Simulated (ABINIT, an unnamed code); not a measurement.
**RbIO3 (R3m): bands and cutoff in G0W0 with ABINIT**

Aim: raise bands and screening cutoff together for RbIO3 (R3m) and follow gap and time.

Program: ABINIT 10.8.3. Level of theory: LDA and many-body steps on it, plane waves. Results are calculated unless marked as measured.

**1. Set-up**

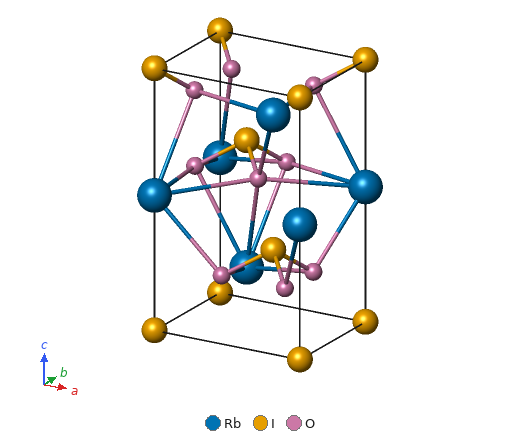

The cell as given, slightly off an axis (rubidium blue, iodine orange, oxygen pink). This picture shows the conventional cell, with its axes. Bonds to atoms that aren't drawn are left out. Some periodic images of atoms are drawn too.

The cell and positions are those that the Materials Project relaxed with its own functionals (PBE, PBE+U or r2SCAN), kept fixed. Spin-orbit coupling is left out unless a step names it.

**2. Empty states on the mesh, 2×2×2 mesh, 182 bands**

This step: ABINIT 10.8.3; DFT, LDA, plane waves, norm-conserving pseudopotentials.

The sums over transitions need many empty states on a uniform mesh; this step solves for them.

The input, run.abi:

```
acell 3*1.0 Angstrom
rprim 
  3.187728926621 1.840436153888 2.622110720600
  -3.187728926621 1.840436153888 2.622110720600
  -0.000000000000 -3.680872307776 2.622110720600
ntypat 3
znucl 37 53 8
natom 5
typat 1 2 3 3 3
xred 
  0.515642950000 0.515642950000 0.515642950000
  0.001050200000 0.001050200000 0.001050200000
  0.036532590000 0.601941670000 0.036532590000
  0.036532590000 0.036532590000 0.601941670000
  0.601941670000 0.036532590000 0.036532590000
pp_dirpath "pseudos"
pseudos "Rb.upf, I.upf, O.upf"
ecut 36
ngkpt 2 2 2
nshiftk 1
shiftk 0 0 0
kptopt 1
chksymbreak 0
iscf -2
irdden 1
istwfk *1
nband 182
nbdbuf 16
tolwfr 1e-09
nstep 60
prtvol 0
indata_prefix "in"
outdata_prefix "out"
tmpdata_prefix "tmp"
```

Run with:

```
OMP_NUM_THREADS=1 mpirun -n 4 abinit run.abi > log
```

Numbers of over 12 decimals in the logs are rounded to 6 here.

Output:

```text
.Version 10.8.3 of ABINIT. v10.8.2 released Aug 2026.

 Symmetries : space group R3 m (#160); Bravais hR (rhombohedral)
[... echo of the input left out ...]
== DATASET  1 ==================================================================
-   mpi_nproc: 4, omp_nthreads: 1 (-1 if OMP is not activated)

--- !DatasetInfo
iteration_state: {dtset: 1, }
dimensions: {natom: 5, nkpt: 4, mband: 182, nsppol: 1, nspinor: 1, nspden: 1, mpw: 6444, }
cutoff_energies: {ecut:  36.0, pawecutdg:  -1.0, }
[...]
2.68097    2.68403    2.68403    2.69363    2.69765    2.69765    2.71583    2.71583
   2.72605    2.78293    2.80332    2.80332    2.82809    2.83126    2.83127    2.83492
   2.86287    2.86289    2.91727    2.93125    2.93604    2.96335
 prteigrs : prtvol=0 or 1, do not print more k-points.

== END DATASET(S) ==============================================================
================================================================================

 -outvars: echo values of variables after computation  --------
            nband         182
             nkpt           4
          spgroup         160
 [... the other variables as echoed above ...]

 Calculation completed.
```

The job ended after 5.1 min (4 MPI ranks of AMD EPYC 7571, shared host; peak memory 0.44 GiB; 20 min of CPU time).

This step gave:

```yaml
gap: 2.723 eV
k_of_the_valence_top: 0.5, 0.5, 0.5
k_of_the_conduction_bottom: 0.5, 0.5, 0.5
least_direct_gap: 2.723 eV
k_points_computed: 4
lowest_point_of_the_top_converged_band_above_the_valence_top: 72.2612 eV
```

On this mesh the gap is 2.723 eV.

The density comes from a self-consistent run that is not shown.

**3. Screening, 2×2×2 mesh, 35 bands, screening to 62.6 eV**

The RPA dielectric matrix is built and inverted for each q.

This step: RPA screening on LDA, plane waves, norm-conserving pseudopotentials.

Edit run.abi of step 2 so:

```diff
@@ -23,10 +23,11 @@
 chksymbreak 0
-iscf -2
-irdden 1
 istwfk *1
-nband 182
-nbdbuf 16
-tolwfr 1e-09
-nstep 60
-prtvol 0
+occopt 1
+irdwfk 1
+optdriver 3
+nband 35
+ecuteps 2.3
+inclvkb 2
+awtr 1
+symchi 1
 indata_prefix "in"
```

Output:

```text
.Version 10.8.3 of ABINIT. v10.8.2 released Aug 2026.

 Symmetries : space group R3 m (#160); Bravais hR (rhombohedral)
[... echo of the input left out ...]
== DATASET  1 ==================================================================
-   mpi_nproc: 4, omp_nthreads: 1 (-1 if OMP is not activated)

--- !DatasetInfo
iteration_state: {dtset: 1, }
dimensions: {natom: 5, nkpt: 4, mband: 35, nsppol: 1, nspinor: 1, nspden: 1, mpw: 6444, }
cutoff_energies: {ecut:  36.0, pawecutdg:  -1.0, }
electrons: {nelect:   3.40000000E+01, charge:   0.00000000E+00, occopt:   1.00000000E+00, tsmear:   1.00000000E-02, }

 SCREENING: Calculation of the susceptibility and dielectric matrices

 Based on a program developped by R.W. Godby, V. Olevano, G. Onida, and L. Reining.
 Incorporated in ABINIT by V. Olevano, G.-M. Rignanese, and M. Torrent.
.Using double precision arithmetic ; gwpc =  8

[... cell and pseudopotentials left out ...]
--------------------------------------------------------------------------------

 ==== K-mesh for the wavefunctions ====
 Number of points in the irreducible wedge :     4
[... list of points left out ...]
 Together with  6 symmetry operations and time-reversal symmetry
 yields     8 points in the full Brillouin Zone.

 ==== Q-mesh for the screening function ====
 Number of points in the irreducible wedge :     4
[... list of points left out ...]
 Together with  6 symmetry operations and time-reversal symmetry
 yields     8 points in the full Brillouin Zone.

 setmesh: FFT mesh size selected  =    30x   30x   30
          total number of points  =        27000

 vcoul_init : cutoff-mode = AUXILIARY_FUNCTION
 q-points for optical limit:   1
     1)      0.000010    0.000020    0.000030

- screening: taking advantage of time-reversal symmetry
- Maximum band index for partially occupied states nbvw = 17
- Remaining bands to be divided among processors   nbcw = 18
- Number of bands treated by each node ~4

 Number of electrons calculated from density =   34.0000; Expected =   34.0000
 average of density, n =  0.054586
 r_s =    1.6354
 omega_plasma =   22.5369 [eV]

 calculating chi0 at frequencies [eV] :
  1    0.000000E+00    0.000000E+00
  2    0.000000E+00    2.253692E+01

--------------------------------------------------------------------------------
  q-point number  1        q = ( 0.000000, 0.000000, 0.000000) [r.l.u.]
--------------------------------------------------------------------------------
[... chi0 elements left out ...]
 For q-point:  0.000010 0.000020 0.000030
  dielectric constant =   3.9263
  dielectric constant without local fields =   4.5530

  Average fulfillment of the sum rule on Im[epsilon] for q-point    1 :     23.78  [%]
[... wings left out ...]
  q-point number  2        q = ( 0.500000, 0.000000, 0.000000) [r.l.u.]
--------------------------------------------------------------------------------
[... chi0 elements left out ...]
  Average fulfillment of the sum rule on Im[epsilon] for q-point    2 :     36.60  [%]

 [... 2 further q-points ...]
```

Run time: 13 s. Hardware: 4 MPI ranks; peak memory 0.65 GiB.

This step gave:

- ε∞ with local fields, on this mesh, along the program's q direction: 3.926
- the same without local fields: 4.553
- plasma frequency: 22.54 eV
- plane waves in the screening matrix: 93

Local fields lower ε∞ by 14 %. On a Γ-centred mesh this coarse the value itself is usually too large, while a short band sum pulls it down.

**4. 35 bands, 62.6 eV**

The self-energy is evaluated for the states that the input lists, and the levels follow from it, in one-shot runs by the linearised quasiparticle equation.

This step: G0W0 on LDA, plane waves, norm-conserving pseudopotentials.

Edit run.abi of step 3 so:

```diff
@@ -26,8 +26,17 @@
 irdwfk 1
-optdriver 3
+optdriver 4
 nband 35
+gwcalctyp 0
+ecutsigx 36
+symsigma 1
+nkptgw 2
+kptgw 
+  0.5000000000 0.5000000000 0.5000000000
+  0.0000000000 0.0000000000 0.0000000000
+bdgw 
+  16 19
+  14 20
 ecuteps 2.3
-inclvkb 2
-awtr 1
-symchi 1
+irdscr 1
+ppmodel 1
 indata_prefix "in"
```

Output:

```text
.Version 10.8.3 of ABINIT. v10.8.2 released Aug 2026.

 Symmetries : space group R3 m (#160); Bravais hR (rhombohedral)
[... echo of the input left out ...]
== DATASET  1 ==================================================================
-   mpi_nproc: 4, omp_nthreads: 1 (-1 if OMP is not activated)

--- !DatasetInfo
iteration_state: {dtset: 1, }
dimensions: {natom: 5, nkpt: 4, mband: 35, nsppol: 1, nspinor: 1, nspden: 1, mpw: 6444, }
cutoff_energies: {ecut:  36.0, pawecutdg:  -1.0, }
electrons: {nelect:   3.40000000E+01, charge:   0.00000000E+00, occopt:   1.00000000E+00, tsmear:   1.00000000E-02, }

 SIGMA: Calculation of the GW corrections

 Based on a program developped by R.W. Godby, V. Olevano, G. Onida, and L. Reining.
 Incorporated in ABINIT by V. Olevano, G.-M. Rignanese, and M. Torrent.
.Using double precision arithmetic ; gwpc =  8

[... cell and pseudopotentials left out ...]
--------------------------------------------------------------------------------

 ==== K-mesh for the wavefunctions ====
 Number of points in the irreducible wedge :     4
[... list of points left out ...]
 Together with  6 symmetry operations and time-reversal symmetry
 yields     8 points in the full Brillouin Zone.

 ==== Q-mesh for screening function ====
 Number of points in the irreducible wedge :     4
[... list of points left out ...]
 Together with  6 symmetry operations and time-reversal symmetry
 yields     8 points in the full Brillouin Zone.

 vcoul_init : cutoff-mode = AUXILIARY_FUNCTION
 q-points for optical limit:   1
     1)      0.000010    0.000020    0.000030
 setmesh: FFT mesh size selected  =    48x   48x   48
          total number of points  =       110592

 Number of electrons calculated from density =   34.0000; Expected =   34.0000
 average of density, n =  0.054586
 r_s =    1.6354
 omega_plasma =   22.5369 [eV]

 === KS Band Gaps ===
  >>>> For spin  1
   Minimum direct gap =   2.7231 [eV], located at k-point      :   0.5000  0.5000  0.5000
   Fundamental gap    =   2.7231 [eV], Top of valence bands at :   0.5000  0.5000  0.5000
                                       Bottom of conduction at :   0.5000  0.5000  0.5000
 SIGMA fundamental parameters:
 PLASMON POLE MODEL  1
 number of plane-waves for SigmaX                 6421
 number of plane-waves for SigmaC and W             93
 number of plane-waves for wavefunctions          6421
 number of bands                                    35
 number of independent spin polarizations            1
 number of spinorial components                      1
 number of k-points in IBZ                           4
 number of q-points in IBZ                           4
 number of symmetry operations                       6
 number of k-points in BZ                            8
 number of q-points in BZ                            8
 number of frequencies for dSigma/dE                 9
 frequency step for dSigma/dE [eV]                0.25
 number of omega for Sigma on real axis              0
 max omega for Sigma on real axis  [eV]           0.00
 zcut for avoiding poles [eV]                     0.10

 EPSILON^-1 parameters (SCR file):
 dimension of the eps^-1 matrix on file             93
 dimension of the eps^-1 matrix used                93
 number of plane-waves for wavefunctions          6421
 number of bands                                    35
 number of q-points in IBZ                           4
 number of frequencies                               2
 number of real frequencies                          1
 number of imag frequencies                          1

 matrix elements of self-energy operator (all in [eV])

 Perturbative Calculation

--- !SelfEnergy_ee
iteration_state: {dtset: 1, }
kpoint     : [   0.500,    0.500,    0.500, ]
spin       : 1
KS_gap     :    2.723
QP_gap     :    4.866
Delta_QP_KS:    2.143
data: !SigmaeeData |
     Band     E0 <VxcDFT>   SigX SigC(E0)      Z dSigC/dE  Sig(E)    E-E0       E
       16   0.664 -19.417 -24.742   4.963   0.757  -0.320 -19.691  -0.274   0.390
       17   1.146 -16.956 -20.651   3.564   0.794  -0.260 -17.060  -0.104   1.042
       18   3.869 -13.749  -9.596  -1.678   0.824  -0.214 -11.710   2.039   5.908
       19   3.869 -13.749  -9.596  -1.678   0.824  -0.214 -11.710   2.039   5.908

--- !SelfEnergy_ee
iteration_state: {dtset: 1, }
kpoint     : [   0.000,    0.000,    0.000, ]
spin       : 1
KS_gap     :    6.328
QP_gap     :    8.560
Delta_QP_KS:    2.232
data: !SigmaeeData |
     Band     E0 <VxcDFT>   SigX SigC(E0)      Z dSigC/dE  Sig(E)    E-E0       E
       14  -0.023 -18.342 -23.812   4.828   0.760  -0.316 -18.830  -0.488  -0.511
       15  -0.023 -18.740 -23.812   4.828   0.760  -0.316 -18.926  -0.185  -0.208
       16  -0.023 -18.740 -23.812   4.828   0.760  -0.316 -18.926  -0.185  -0.208
       17   0.138 -18.629 -24.108   5.033   0.756  -0.323 -18.965  -0.337  -0.199
       18   6.466  -9.991  -5.178  -2.596   0.855  -0.170  -8.096   1.896   8.361
       19   7.945 -16.739 -11.040  -2.388   0.790  -0.266 -14.124   2.615  10.560
       20   7.945 -16.739 -11.040  -2.388   0.790  -0.266 -14.124   2.615  10.560

== END DATASET(S) ==============================================================
================================================================================

 -outvars: echo values of variables after computation  --------
           etotal      0.0000000000E+00
            nband          35
             nkpt           4
          spgroup         160
 [... the other variables as echoed above ...]

 Calculation completed.
```

Elapsed: 9.7 s, on 4 MPI ranks; peak memory 0.55 GiB.

Numbers from this step:

| Item | Value |
| --- | --- |
| G0W0 gap on the points computed | 4.866 eV |
| starting gap on the mesh | 2.723 eV |
| k of the valence top | 0.5, 0.5, 0.5 |
| k of the conduction bottom | 0.5, 0.5, 0.5 |
| Z at the valence top | 0.794 |
| Z at the conduction bottom | 0.824 |
| least direct G0W0 gap on the computed points | 4.866 eV |

The gap on the mesh goes from 2.72 eV to 4.87 eV, a correction of +2.14 eV.

**5. Screening, 2×2×2 mesh, 78 bands, screening to 114.3 eV**

This step: RPA screening on LDA, plane waves, norm-conserving pseudopotentials.

Edit run.abi of step 4 so:

```diff
@@ -26,17 +26,8 @@
 irdwfk 1
-optdriver 4
-nband 35
-gwcalctyp 0
-ecutsigx 36
-symsigma 1
-nkptgw 2
-kptgw 
-  0.5000000000 0.5000000000 0.5000000000
-  0.0000000000 0.0000000000 0.0000000000
-bdgw 
-  16 19
-  14 20
-ecuteps 2.3
-irdscr 1
-ppmodel 1
+optdriver 3
+nband 78
+ecuteps 4.2
+inclvkb 2
+awtr 1
+symchi 1
 indata_prefix "in"
```

Output:

```text
.Version 10.8.3 of ABINIT. v10.8.2 released Aug 2026.

 Symmetries : space group R3 m (#160); Bravais hR (rhombohedral)
[... echo of the input left out ...]
== DATASET  1 ==================================================================
-   mpi_nproc: 4, omp_nthreads: 1 (-1 if OMP is not activated)

--- !DatasetInfo
iteration_state: {dtset: 1, }
dimensions: {natom: 5, nkpt: 4, mband: 78, nsppol: 1, nspinor: 1, nspden: 1, mpw: 6444, }
cutoff_energies: {ecut:  36.0, pawecutdg:  -1.0, }
electrons: {nelect:   3.40000000E+01, charge:   0.00000000E+00, occopt:   1.00000000E+00, tsmear:   1.00000000E-02, }

 SCREENING: Calculation of the susceptibility and dielectric matrices

 Based on a program developped by R.W. Godby, V. Olevano, G. Onida, and L. Reining.
 Incorporated in ABINIT by V. Olevano, G.-M. Rignanese, and M. Torrent.
.Using double precision arithmetic ; gwpc =  8

[... cell and pseudopotentials left out ...]
--------------------------------------------------------------------------------

 ==== K-mesh for the wavefunctions ====
 Number of points in the irreducible wedge :     4
[... list of points left out ...]
 Together with  6 symmetry operations and time-reversal symmetry
 yields     8 points in the full Brillouin Zone.

 ==== Q-mesh for the screening function ====
 Number of points in the irreducible wedge :     4
[... list of points left out ...]
 Together with  6 symmetry operations and time-reversal symmetry
 yields     8 points in the full Brillouin Zone.

 setmesh: FFT mesh size selected  =    32x   32x   32
          total number of points  =        32768

 vcoul_init : cutoff-mode = AUXILIARY_FUNCTION
 q-points for optical limit:   1
     1)      0.000010    0.000020    0.000030

- screening: taking advantage of time-reversal symmetry
- Maximum band index for partially occupied states nbvw = 17
- Remaining bands to be divided among processors   nbcw = 61
- Number of bands treated by each node ~15

 Number of electrons calculated from density =   34.0000; Expected =   34.0000
 average of density, n =  0.054586
 r_s =    1.6354
 omega_plasma =   22.5369 [eV]

 calculating chi0 at frequencies [eV] :
  1    0.000000E+00    0.000000E+00
  2    0.000000E+00    2.253692E+01

--------------------------------------------------------------------------------
  q-point number  1        q = ( 0.000000, 0.000000, 0.000000) [r.l.u.]
--------------------------------------------------------------------------------
[... chi0 elements left out ...]
 For q-point:  0.000010 0.000020 0.000030
  dielectric constant =   3.9916
  dielectric constant without local fields =   4.6960

  Average fulfillment of the sum rule on Im[epsilon] for q-point    1 :     52.42  [%]
[... wings left out ...]
  q-point number  2        q = ( 0.500000, 0.000000, 0.000000) [r.l.u.]
--------------------------------------------------------------------------------
[... chi0 elements left out ...]
  Average fulfillment of the sum rule on Im[epsilon] for q-point    2 :     61.89  [%]

 [... 2 further q-points ...]
```

Wall time 35 s (4 MPI ranks); peak memory 0.78 GiB; 2.3 min of CPU time.

Numbers from this step:

| Property | Result |
| --- | --- |
| ε∞ with local fields, on this mesh, along the program's q direction | 3.992 |
| the same without local fields | 4.696 |
| plasma frequency | 22.54 eV |
| plane waves in the screening matrix | 251 |

(Part 1 of 2 ends here.)

[Paths, hosts, dates, memory and timing lines, banners, echoed tables and standing remarks are left out of the program output.]

[Logs are printed without paths, hosts, clocks, repeated set-up lines and the standing remarks that a program may print on its own settings, such as how far it seeks lower states.]

[Runs of the session that timed out or met a known fault of the program may be left out.]

[Hosts, paths, dates, database ids (printed as entryN), source tags and the programs' standing remarks are cut or masked in the printed files.]

[G0W0 gaps are taken among the corrected bands and points alone; a level outside them can change the order at an edge.]

[Where the unnamed code stands beside ABINIT at settings called matched, ABINIT's density can come from a denser mesh and the files from another edition; pairs whose starting gaps differed by over 0.03 eV were left out, so agreement reads better than it is.]
